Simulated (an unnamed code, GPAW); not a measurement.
**Accuracy in the optics of SnI2 (model structure)**

Settings are changed, step by step, from a base run on SnI2 (model structure). The cell was made here by substitution or stacking, whether or not such a phase is known. The cell is first relaxed with the unnamed code.

Program: GPAW 26.7.0. Level of theory: DFT, PBE, plane-wave PAW (GPAW data sets), scalar-relativistic, RPA, optical limit. Results are calculated unless marked as measured.

### Step 1. Set-up

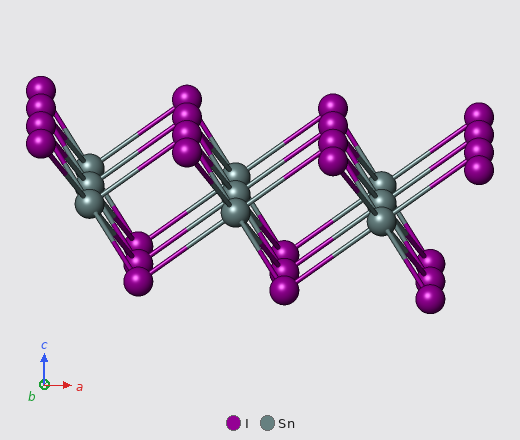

Start, viewed nearly edge on; iodine purple, tin teal. 3×3×1 cells are drawn. Bonds to atoms that aren't drawn are left out. Some periodic images of atoms are drawn too.

The cell holds 3 atoms: 2 I and 1 Sn. Its edges and angles: a = 4.307 Å, b = 4.307 Å, c = 30.882 Å, α = 90.0°, β = 90.0°, γ = 120.0°. All Ge replaced by Sn in a single layer of GeI2. Vacuum lies along c. The height across the vacuum is the one that the program set for its solve, not the one typed.

### Step 2. Relaxation

Spectra hang on bond lengths, so the cell is first brought to its minimum.

This step: DFT, PBE, plane-wave PAW, default files, scalar-relativistic, relaxation (unnamed code).

File input.yaml:

```yaml
crystal:
  lattice:
    - [4.3074447241, 0.0, 0.0]
    - [-2.153722362, 3.7303565565, 0.0]
    - [0.0, 0.0, 19.395]
  atoms:
    - { symbol: I, position: [0.0, 0.0, 0.59128295] }
    - { symbol: I, position: [0.6666666667, 0.3333333333, 0.40871705] }
    - { symbol: Sn, position: [0.3333333333, 0.6666666667, 0.5] }
  periodic: [true, true, false]
kpoints:
  mp_grid: { grid: [6, 6, 1] }
scf:
  occupations: { method: fermi_dirac, width: 0.05 }
hamiltonian:
  xc: pbe
output:
  forces: true
  stress: true
relax:
  f_tol: 0.02
  max_steps: 50
  cell: {}
```

Started as:

```sh
$ dft run input.yaml --threads 1 --pin off --max-ram 4096MiB --backend cpu --events-out ev --progress --plain --runs-dir out
```

Numbers of over 12 decimals in the logs are rounded to 6 here.

The log of the run:

```text
[...]
F+E_penalty+E_count = -21051.62012001 eV   max|allowed force component| = 2.407e-3 eV/Å   (the final SCF, on the basis selected at the relaxed cell)
  cell:  # Å, volume = 560.4161 Å³
    - [4.577614, -3.067817237157861e-11, 0]
    - [-2.288807, 3.964330, 0]
    - [0, 0, 30.881731261]
  atoms:
    - { symbol: I, position: [1.106976970765402e-18, 1.106976970765404e-18, 0.373759] }
    - { symbol: I, position: [0.666667, 0.333333, 0.254282] }
    - { symbol: Sn, position: [0.333333, 0.666667, 0.314021] }
[key lines of the parts left out:]
SCF converged after 9 iterations
Free energy (F): -21051.620120 eV
Fermi energy:    -4.936261 eV
P = ½ c Tr σ = 0.0021 N/m
```

The job ended after 41 s (1 thread of Arm Neoverse V1, shared host; peak memory 0.65 GiB).

With the open boundary the program solves in a cell lengthened to 30.9 Å along the normal; volumes below are of that cell.

Step by step:

```csv
step,energy less that of the first step (eV),largest force component (eV/Å),volume (Å³)
1,0.0000,0.9520,496.22
2,-0.2333,0.0282,509.61
3,-0.2614,0.0252,525.09
4,-0.2853,0.0080,556.24
5,-0.2856,0.0019,560.42
6*,-0.2872,0.0024,560.42
```

Relaxation steps marked * repeat the geometry before them on a plane-wave basis chosen anew for their cell, so energy and pressure can jump there.

The run keeps the 12 symmetry operations that it works with, so distortions that break them were not tested.

```
cell as run  before  after  change
      a (Å)   4.307  4.578  +6.3 %
      b (Å)   4.307  4.578  +6.3 %
```

The atoms that moved most (Å, along periodic axes as changes of fractional coordinates times the final cell, across vacuum about the mean position):

```csv
atom,dx,dy,dz,length
I2,0.000,0.000,-0.074,0.074
I1,0.000,0.000,0.074,0.074
```

Final coordinates:

```xyz
3
Lattice="4.5776 0.0000 0.0000 -2.2888 3.9643 0.0000 0.0000 0.0000 30.8817" Properties=species:S:1:pos:R:3
I     0.0000    0.0000   11.5423
I     2.2888    1.3214    7.8527
Sn    0.0000    2.6429    9.6975
```

The relaxation ends with a largest force component of 0.0024 eV/Å.

### Step 3. Ground state

First the ground state: is it a metal or has it a gap?

This step: DFT, PBE, plane-wave PAW (GPAW data sets), scalar-relativistic, ground state (GPAW 26.7.0).

The cell differs from the one that the last finished run ended in (c 30.882 → 19.395 Å).

File gs.py:

```python
from ase import Atoms
from ase.dft.bandgap import bandgap
from gpaw import GPAW, PW, FermiDirac

atoms = Atoms(['I', 'I', 'Sn'],
              cell=[[4.577613869233, 0.000000000000, 0.000000000000],
                    [-2.288806934616, 3.964329899472, 0.000000000000],
                    [0.000000000000, 0.000000000000, 19.395000000000]],
              scaled_positions=[[0.000000000000, 0.000000000000, 0.595118422800],
                                [0.666666666667, 0.333333333333, 0.404881577200],
                                [0.333333333333, 0.666666666667, 0.500000000000]],
              pbc=[True, True, False])
atoms.calc = GPAW(mode=PW(400), xc='PBE', kpts={'size': (6, 6, 1), 'gamma': True},
                  occupations=FermiDirac(0.05), maxiter=150, txt='gs.txt')
print('energy (eV)', atoms.get_potential_energy())
print('Fermi level (eV)', atoms.calc.get_fermi_level())
print('valence electrons', atoms.calc.get_number_of_electrons())
print('gap (eV)', bandgap(atoms.calc, output=None)[0])
print('direct gap (eV)', bandgap(atoms.calc, direct=True, output=None)[0])
atoms.calc.write('gs.gpw')
```

Started as:

```sh
$ OMP_NUM_THREADS=1 python gs.py
```

The log of the run:

```text
__  _  _
 | _ |_)|_||  |
 |__||  | ||/\| - 26.7.0

Versions:
  Python: 3.12.14
  ASE:    3.29.0
  Numpy:  2.5.5
  Scipy:  1.18.1
  Libxc:  7.0.0

Input parameters:
  mode=PW(ecut=400.0),
  kpts=MonkhorstPack(size=(6, 6, 1), gamma=True),
  maxiter=150,
  occupations=Occupations(name='fermi-dirac', width=0.05, fixmagmom=False),
  xc=XC(name='PBE')

Diagonalizing LCAO Hamiltonian
Converting LCAO to pw mode

       I
[...]
|         15 |        -0.095 |     0.000 |
|         16 |        -0.095 |     0.000 |

Gap: 2.072 eV
Transition (v -> c):
  (s=0, k=2, n=13, [0.33, -0.17, 0.00]) -> (s=0, k=0, n=14, [0.00, 0.00, 0.00])
Direct/indirect transitions are different
Direct gap: 2.439 eV
Transition at: (s=0, k=0, n=13, [0.00, 0.00, 0.00])
vacuum-level: 3.002  # V

--- standard output ---
energy (eV) -8.514519
Fermi level (eV) -1.943729
valence electrons 28.0
gap (eV) 2.072064
direct gap (eV) 2.438855
[key lines of the parts left out:]
Converged in 9 steps
Free energy:      -8.514519
dipole moment: (-11.594268, -19.197793, 0.000181)  # |e|*Ang
```

Read-outs, printed or worked out from the files:

| Quantity | Value |
| --- | --- |
| energy | -8.515 eV |
| Fermi energy | -1.944 eV |
| gap on the k-mesh | 2.072 eV |
| direct gap on the mesh | 2.439 eV |
| electrons | 28 |

There is a gap, 2.07 eV on this mesh (points off the mesh can give less), so no carriers' term is needed.

### Step 4. Bands for the response

The response needs many more empty bands than the density does.

This step: DFT, PBE, plane-wave PAW (GPAW data sets), scalar-relativistic, bands at fixed density (GPAW 26.7.0).

File nscf.py:

```python
from ase.dft.bandgap import bandgap
from gpaw import GPAW, FermiDirac

calc = GPAW('gs.gpw').fixed_density(kpts={'size': (18, 18, 1), 'gamma': True}, nbands=70, convergence={'bands': 64},
                                    occupations=FermiDirac(0.001), txt='nscf.txt')
print('gap (eV)', bandgap(calc, output=None)[0])
print('direct gap (eV)', bandgap(calc, direct=True, output=None)[0])
print('top band over the Fermi level (eV)', min(calc.get_eigenvalues(kpt=k)[63] for k in range(len(calc.get_ibz_k_points()))) - calc.get_fermi_level())
calc.write('full.gpw', mode='all')
```

Started as:

```sh
$ OMP_NUM_THREADS=1 python nscf.py
```

The log of the run:

```text
Diagonalizing LCAO Hamiltonian
Converting LCAO to pw mode
convergence criteria:
- Maximum integral of absolute [eigenst]ate change: 4e-08 eV^2 / valence electron
maximum number of iterations: 150

SCF iterations
|iter     |      energy | eigst |  dens |
|iter:   1||             | +3.58 |       |
|iter:   2||             | +2.17 |       |
|iter:   3||             | +1.20 |       |
[...]
|iter:  21||             | -7.13 |       |
|iter:  22||             | -7.36 |       |
|iter:  23||             | -7.56c|       |
SCF steps: 23
  __  _  _
 | _ |_)|_||  |
 |__||  | ||/\| - 26.7.0

Versions:
  Python: 3.12.14
  ASE:    3.29.0
  Numpy:  2.5.5
  Scipy:  1.18.1
  Libxc:  7.0.0

Input parameters:
  mode=PW(ecut=400.0),
  convergence={'bands': 64},
  gpts=array([24, 24, 90]),
  kpts=MonkhorstPack(size=(18, 18, 1), gamma=True),
  maxiter=150,
  nbands=70,
  occupations=Occupations(name='fermi-dirac', width=0.001, fixmagmom=False),
  parallel={},
  xc=XC(name='PBE')

--- standard output ---
gap (eV) 2.045245
direct gap (eV) 2.434747
top band over the Fermi level (eV) 16.482334
```

Read-outs, printed or worked out from the files:

* gap on the k-mesh: 2.045 eV
* direct gap on the mesh: 2.435 eV

### Step 5. Dielectric function, RPA

Local fields let the induced charge screen the field inside the cell, which as a rule lowers ε, most along directions where the density is uneven.

This step: DFT, PBE, plane-wave PAW (GPAW data sets), scalar-relativistic, RPA, optical limit (GPAW 26.7.0).

File df.py:

```python
from gpaw.response.df import DielectricFunction

df = DielectricFunction('full.gpw', frequencies={'type': 'nonlinear', 'domega0': 0.03, 'omega2': 8},
                        ecut=50,
                        eta=0.15,
                        nbands=64,
                        truncation='2D',
                        txt='df.txt')
for direction in ['x', 'z']:
    df.get_polarizability(xc='RPA', direction=direction, filename=f'df_{direction}.csv')
```

Started as:

```sh
$ OMP_NUM_THREADS=1 python df.py
```

The log of the run:

```text
Using integrator: PointIntegrator
NonLinearFrequencyDescriptor(from 0.000 to 39.674 eV, 434 points)
Nonperiodic BCs:  [False False  True]
Using integrator: PointIntegrator
NonLinearFrequencyDescriptor(from 0.000 to 39.674 eV, 434 points)
Nonperiodic BCs:  [False False  True]

Calculating chi0 body with:
    Ground state adapter containing:
    Number of spins: 1
    Number of kpoints: 324
    Number of irreducible kpoints: 37
    Number of completely occupied states: 14
    Number of partially occupied states: 14

    Linear response parametrization:
    q_c: [0.0, 0.0, 0.0]
[...]
Calculating chi0 optical extensions with:
    Ground state adapter containing:
    Number of spins: 1
    Number of kpoints: 324
    Number of irreducible kpoints: 37
    Number of completely occupied states: 14
    Number of partially occupied states: 14

    Linear response parametrization:
    Number of frequency points: 434
    Planewave cutoff: 50.0
    Number of bands: 64
    Number of planewaves: 305
    Broadening (eta): 0.15
Integrating chi0 head and wings.

Symmetries of q_c:
    Direct symmetries (Uq -> q): 6
    Indirect symmetries (TUq -> q): 6
In total 12 allowed symmetries.

37 groups of equivalent kpoints. 88.580247% reduction.

Integral kind: spectral function wings
```

Read-outs, printed or worked out from the files:

- static polarisability along x: 3.004 Å
- strongest absorbance peak: 3.947 eV
- peak absorbance: 17.02 %

Values under the direct gap are tails of Lorentzian lines. Absorbance of the free sheet, E ∥ x against photon energy; read off at these points:

```csv
photon energy (eV),"absorbance of the free sheet, E ∥ x (%)"
0.0,0
1.0,0.0396
2.0,0.301
3.0,5.73
4.0,16.8
5.0,11.8
5.1,12.5
6.0,3.72
7.0,3.31
8.0,6.83
9.0,5.25
10.0,5.29
10.5,7.34
11.0,5.75
12.0,4.29
13.0,3.45
14.0,2.78
15.0,2.69
16.0,3.85
```

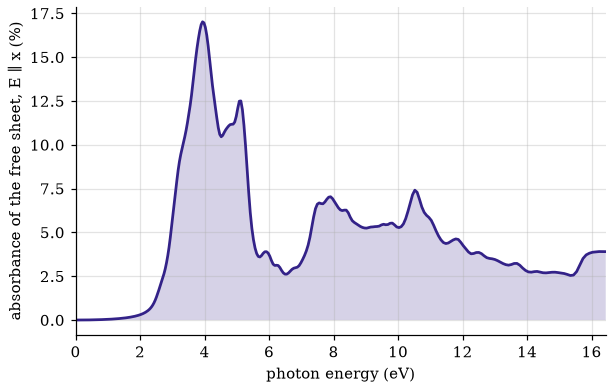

Absorbance of the free sheet, E ∥ x, plotted against photon energy.

The most distinct maxima of the absorbance of the free sheet, E ∥ x lie at 3.94, 5.12 and 10.52 eV, the highest at 3.94 eV. 

### Step 6. Fewer bands

Transitions reach only as high as the empty bands summed, and the bands left out also lower the static response.

df.py: that of step 5 with these lines changed.

```diff
@@ -5,6 +5,6 @@
                         eta=0.15,
-                        nbands=64,
+                        nbands=30,
                         truncation='2D',
                         txt='df.txt')
-for direction in ['x', 'z']:
+for direction in ['x']:
     df.get_polarizability(xc='RPA', direction=direction, filename=f'df_{direction}.csv')
```

Started as:

```sh
$ OMP_NUM_THREADS=1 python df.py
```

The log of the run:

```text
Using integrator: PointIntegrator
NonLinearFrequencyDescriptor(from 0.000 to 31.689 eV, 401 points)
Nonperiodic BCs:  [False False  True]
Using integrator: PointIntegrator
NonLinearFrequencyDescriptor(from 0.000 to 31.689 eV, 401 points)
Nonperiodic BCs:  [False False  True]

Calculating chi0 body with:
    Ground state adapter containing:
    Number of spins: 1
    Number of kpoints: 324
    Number of irreducible kpoints: 37
    Number of completely occupied states: 14
    Number of partially occupied states: 14

    Linear response parametrization:
    q_c: [0.0, 0.0, 0.0]
[...]
Calculating chi0 optical extensions with:
    Ground state adapter containing:
    Number of spins: 1
    Number of kpoints: 324
    Number of irreducible kpoints: 37
    Number of completely occupied states: 14
    Number of partially occupied states: 14

    Linear response parametrization:
    Number of frequency points: 401
    Planewave cutoff: 50.0
    Number of bands: 30
    Number of planewaves: 305
    Broadening (eta): 0.15
Integrating chi0 head and wings.

Symmetries of q_c:
    Direct symmetries (Uq -> q): 6
    Indirect symmetries (TUq -> q): 6
In total 12 allowed symmetries.

37 groups of equivalent kpoints. 88.580247% reduction.

Integral kind: spectral function wings
```

Numbers from this step:

| Quantity | Value |
| --- | --- |
| static polarisability along x | 2.975 Å |
| strongest absorbance peak | 3.956 eV |

The runs together. Absorbance of the free sheet against photon energy; read off at these points:

```csv
photon energy (eV),base run (%),fewer bands (%)
0.0,0,0
1.0,0.0396,0.0392
2.0,0.301,0.297
3.0,5.73,5.59
4.0,16.8,16.9
5.0,11.8,11.9
5.1,12.5,13.0
6.0,3.72,3.87
7.0,3.31,-
8.0,6.83,-
9.0,5.25,-
10.0,5.29,-
10.5,7.34,-
11.0,5.75,-
12.0,4.29,-
13.0,3.45,-
14.0,2.78,-
15.0,2.69,-
16.0,3.85,-
```

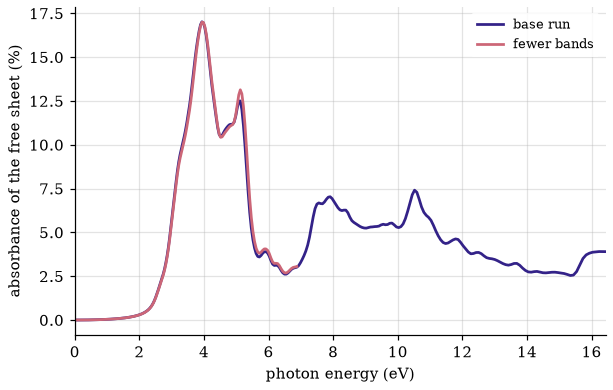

Absorbance of the free sheet, plotted against photon energy.

The static polarisability goes from 3.00 to 2.98 Å and the strongest peak goes from 3.95 to 3.96 eV.

### Step 7. Scissors of 0.5 eV

A scissors shift moves all empty bands up rigidly, as a cheap stand-in for the quasiparticle correction.

df.py: that of step 6 with these lines changed.

```diff
@@ -5,4 +5,5 @@
                         eta=0.15,
-                        nbands=30,
+                        nbands=64,
                         truncation='2D',
+                        eshift=0.5,
                         txt='df.txt')
```

Started as:

```sh
$ OMP_NUM_THREADS=1 python df.py
```

The log of the run:

```text
Using integrator: PointIntegrator
NonLinearFrequencyDescriptor(from 0.000 to 39.674 eV, 434 points)
Nonperiodic BCs:  [False False  True]
Using integrator: PointIntegrator
NonLinearFrequencyDescriptor(from 0.000 to 39.674 eV, 434 points)
Nonperiodic BCs:  [False False  True]

Calculating chi0 body with:
    Ground state adapter containing:
    Number of spins: 1
    Number of kpoints: 324
    Number of irreducible kpoints: 37
    Number of completely occupied states: 14
    Number of partially occupied states: 14

    Linear response parametrization:
    q_c: [0.0, 0.0, 0.0]
[...]
Calculating chi0 optical extensions with:
    Ground state adapter containing:
    Number of spins: 1
    Number of kpoints: 324
    Number of irreducible kpoints: 37
    Number of completely occupied states: 14
    Number of partially occupied states: 14

    Linear response parametrization:
    Number of frequency points: 434
    Planewave cutoff: 50.0
    Number of bands: 64
    Number of planewaves: 305
    Broadening (eta): 0.15
Integrating chi0 head and wings.

Symmetries of q_c:
    Direct symmetries (Uq -> q): 6
    Indirect symmetries (TUq -> q): 6
In total 12 allowed symmetries.

37 groups of equivalent kpoints. 88.580247% reduction.

Integral kind: spectral function wings
```

Read-outs, printed or worked out from the files:

* static polarisability along x: 2.714 Å
* strongest absorbance peak: 4.444 eV
* peak absorbance: 18.84 %

The runs together. The absorbance of the free sheet by photon energy; read off at these points:

```
photon energy (eV)  base run (%)  scissors of 0.5 eV (%)
               0.0             0                       0
               1.0        0.0396                  0.0262
               2.0         0.301                   0.160
               3.0          5.73                    1.54
               4.0          16.8                    13.1
               4.4          11.3                    18.7
               5.0          11.8                    11.6
               5.1          12.5                    11.7
               6.0          3.72                    5.25
               7.0          3.31                    2.83
               8.0          6.83                    7.03
               9.0          5.25                    6.30
              10.0          5.29                    5.75
              10.5          7.34                    5.57
              11.0          5.75                    7.70
              12.0          4.29                    4.61
              13.0          3.45                    4.05
              14.0          2.78                    3.31
              15.0          2.69                    2.82
              16.0          3.85                    2.81
```

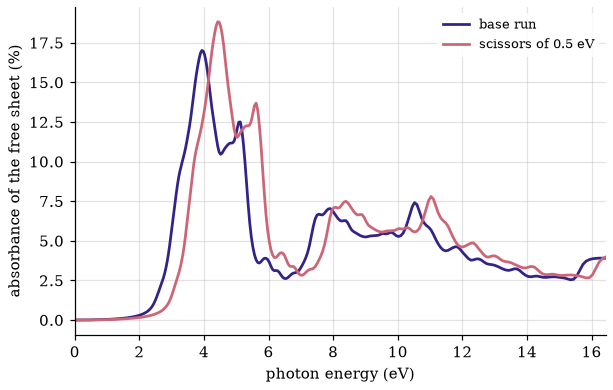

Absorbance of the free sheet against photon energy.

The static polarisability goes from 3.00 to 2.71 Å and the strongest peak goes from 3.95 to 4.44 eV.

(Continued in part 2 of 2.)

[Machine, clock and banner lines and Python warnings are left out of the logs.]

[Logs are printed without paths, hosts, clocks, repeated set-up lines and the standing remarks that a program may print on its own settings, such as how far it seeks lower states.]

[Hosts, paths, dates, database ids (printed as entryN), source tags and the programs' standing remarks are cut or masked in the printed files.]
